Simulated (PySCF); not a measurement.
# HBS (hydrogen boron sulfide): TPSS/def2-TZVPPD

What is the energy change on altering one bond length of HBS (hydrogen boron sulfide) at TPSS/def2-TZVPPD? Input form: a Python script.

The calculation is run with PySCF 2.14.0.

1 further run of the same task is left out (set aside as unsound or not needed).

**Experimental background.**

From NIST CCCBDB, for the gas: dipole moment 1.3 D.

The results are compared with them further down.

## (1) The structure to begin with

HBS has 3 atoms, charge 0, and is taken as a singlet. SMILES: `B=S`. Geometry: relaxed at PBE0-D4/def2-TZVP.

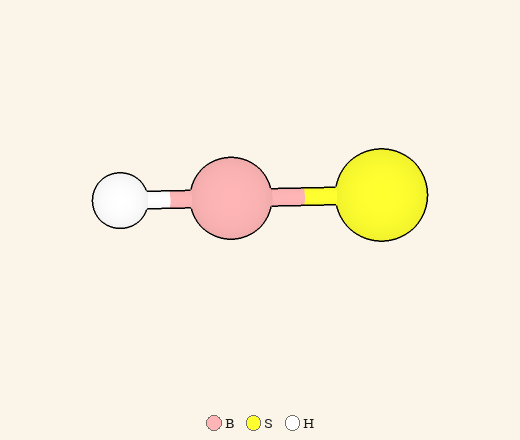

The structure, seen from a chosen angle (boron pink, sulfur yellow, hydrogen white).

## (2) The energy at TPSS/def2-TZVPPD

Input file input.xyz:

```xyz
3
BHS
B     -0.038660    -0.014560     0.134750
S      0.399170     0.147640    -1.393290
H     -0.360510    -0.133080     1.258530
```

Input file calc.py:

```python
from pyscf import gto, dft

mol = gto.M(
    atom='input.xyz',
    basis='def2-tzvppd',
    spin=0,
    max_memory=1860,
    verbose=4,
)

mf = dft.RKS(mol)
mf.xc = 'tpss'
mf.conv_tol = 1e-10
mf.grids.level = 5
mf.kernel()
if not mf.converged:
    mf = mf.newton().run(mf.mo_coeff, mf.mo_occ)

energy = mf.e_tot
print('E(%s) = %.9f' % ('TPSS', energy))
```

The run is started by

```console
OMP_NUM_THREADS=1 python calc.py
```

The program printed:

```text
PySCF version 2.14.0

[INPUT] num. atoms = 3
[INPUT] num. electrons = 22
[INPUT] charge = 0
[INPUT] spin (= nelec alpha-beta = 2S) = 0
[INPUT] symmetry False subgroup None
[INPUT] Mole.unit = angstrom
[INPUT] Symbol           X                Y                Z      unit          X                Y                Z       unit  Magmom
[INPUT]  1 B     -0.038660000000  -0.014560000000   0.134750000000 AA   -0.073056811976  -0.027514412374   0.254640595285 Bohr   0.0
[INPUT]  2 S      0.399170000000   0.147640000000  -1.393290000000 AA    0.754321977143   0.278999165031  -2.632936512095 Bohr   0.0
[INPUT]  3 H     -0.360510000000  -0.133080000000   1.258530000000 AA   -0.681265165167  -0.251484752657   2.378277019549 Bohr   0.0

nuclear repulsion = 31.8010848419822
number of shells = 37
number of NR pGTOs = 143
number of NR cGTOs = 105
basis = def2-tzvppd
ecp = {}

******** <class 'pyscf.dft.rks.RKS'> ********
method = RKS
initial guess = minao
damping factor = 0
level_shift factor = 0
DIIS = <class 'pyscf.scf.diis.CDIIS'>
diis_start_cycle = 1
diis_space = 8
diis_damp = 0
SCF conv_tol = 1e-10
SCF conv_tol_grad = None
SCF max_cycles = 50
direct_scf = True
direct_scf_tol = 1e-13
XC library pyscf.dft.libxc version 7.0.0
    S. Lehtola, C. Steigemann, M. J.T. Oliveira, and M. A.L. Marques.,  SoftwareX 7, 1–5 (2018)
XC functionals = tpss
    J. Tao, J. P. Perdew, V. N. Staroverov, and G. E. Scuseria.,  Phys. Rev. Lett. 91, 146401 (2003)
    J. Tao, J. P. Perdew, V. N. Staroverov, and G. E. Scuseria.,  Phys. Rev. Lett. 91, 146401 (2003)
radial grids:
    Treutler-Ahlrichs [JCP 102, 346 (1995); DOI:10.1063/1.469408] (M4) radial grids

becke partition: Becke, JCP 88, 2547 (1988); DOI:10.1063/1.454033
pruning grids: <function nwchem_prune>
grids dens level: 5
symmetrized grids: False
atomic radii adjust function: <function treutler_atomic_radii_adjust>
small_rho_cutoff = 0
Set gradient conv threshold to 1e-05
Initial guess from minao.
tot grids = 109752
init E= -423.764962749166
  HOMO = -0.328798157855418  LUMO = -0.107470656570822  gap/eV = 6.02263
cycle= 1 E= -423.684357580725  delta_E= 0.0806  |g|= 0.257  |ddm|= 1.45
  HOMO = -0.22636878230111  LUMO = -0.049106940316986  gap/eV = 4.82354
cycle= 2 E= -423.678385507869  delta_E= 0.00597  |g|= 0.294  |ddm|= 0.535
  HOMO = -0.275724149339636  LUMO = -0.0693973043079032  gap/eV = 5.61444
cycle= 3 E= -423.698756027552  delta_E= -0.0204  |g|= 0.119  |ddm|= 0.316
  HOMO = -0.274110098704327  LUMO = -0.0744783023494328  gap/eV = 5.43226
cycle= 4 E= -423.702196254936  delta_E= -0.00344  |g|= 0.0542  |ddm|= 0.119
  HOMO = -0.274186915280499  LUMO = -0.0726893279767553  gap/eV = 5.48303
cycle= 5 E= -423.70319900377  delta_E= -0.001  |g|= 0.00281  |ddm|= 0.0399
  HOMO = -0.274257657904057  LUMO = -0.0728335605209686  gap/eV = 5.48103
cycle= 6 E= -423.703201553289  delta_E= -2.55e-06  |g|= 0.00026  |ddm|= 0.00298
  HOMO = -0.274214824422561  LUMO = -0.0727803406472445  gap/eV = 5.48131
cycle= 7 E= -423.703201571494  delta_E= -1.82e-08  |g|= 4.71e-05  |ddm|= 0.000386
  HOMO = -0.274224999542716  LUMO = -0.072791034199653  gap/eV = 5.48130
cycle= 8 E= -423.703201572101  delta_E= -6.07e-10  |g|= 3.62e-06  |ddm|= 5.96e-05
  HOMO = -0.274224306190548  LUMO = -0.0727903116626394  gap/eV = 5.48130
cycle= 9 E= -423.703201572103  delta_E= -2.22e-12  |g|= 1.28e-06  |ddm|= 7.35e-06
  HOMO = -0.274224201603597  LUMO = -0.0727904664907909  gap/eV = 5.48129
Extra cycle  E= -423.703201572098  delta_E= 4.43e-12  |g|= 3.7e-06  |ddm|= 3.84e-06
converged SCF energy = -423.703201572098
E(TPSS) = -423.703201572
```

Wall time 11 s (1 thread of Intel Xeon Platinum 8488C (Sapphire Rapids), shared host); peak memory 0.56 GiB.

## (3) The distorted shape, same level

Input file calc.py:

```python
from pyscf import gto, dft

mol = gto.M(
    atom=[
    ('B', (0.009618, 0.003218, -0.033820)),
    ('S', (0.447448, 0.165418, -1.561860)),
    ('H', (-0.360510, -0.133080, 1.258530)),
],
    verbose=3,
    basis='def2-tzvppd',
    max_memory=1860,
)

mf = dft.RKS(mol, xc='tpss')
mf.conv_tol = 1e-10
mf.grids.level = 5
mf.kernel()
if not mf.converged:
    mf = mf.newton().run(mf.mo_coeff, mf.mo_occ)

energy = mf.e_tot
print('E = %.10f Eh' % energy)
```

The run is started by

```console
OMP_NUM_THREADS=1 python calc.py
```

The program printed:

```text
converged SCF energy = -423.69152701148
E = -423.6915270115 Eh
```

Run time: 11 s. Hardware: 1 thread of Intel Xeon Platinum 8488C (Sapphire Rapids), shared host; peak memory 0.56 GiB.

## (4) Outcome

At TPSS/def2-TZVPPD:

```
                                                         quantity          value
                                        first shape: total energy  -423.70320 Eh
                                       first shape: dipole moment         1.34 D
                                         first shape: HOMO energy       -7.46 eV
                                         first shape: LUMO energy       -1.98 eV
                                       first shape: HOMO–LUMO gap        5.48 eV
                                    distorted shape: total energy  -423.69153 Eh
                                   distorted shape: dipole moment         1.25 D
                                     distorted shape: HOMO energy       -7.51 eV
                                     distorted shape: LUMO energy       -2.00 eV
                                   distorted shape: HOMO–LUMO gap        5.51 eV
energy change with the B1–H3 bond stretched from 1.175 to 1.351 Å       0.318 eV
```

What this shows: With the B1–H3 bond stretched from 1.175 to 1.351 Å the energy rises by 0.32 eV (7.3 kcal/mol). The first shape isn't relaxed at this level, so the change isn't measured from a minimum. Mulliken charges (first shape) run from -0.28 on S2 to +0.20 on B1; in a basis this large or diffuse they mean little. Experiment gives 1.30 D for the dipole moment (NIST CCCBDB), so the computed value is 0.04 D (2.8 %) too high. Mulliken charges (distorted shape) run from -0.28 on S2 to +0.24 on B1; in a basis this large or diffuse they mean little.
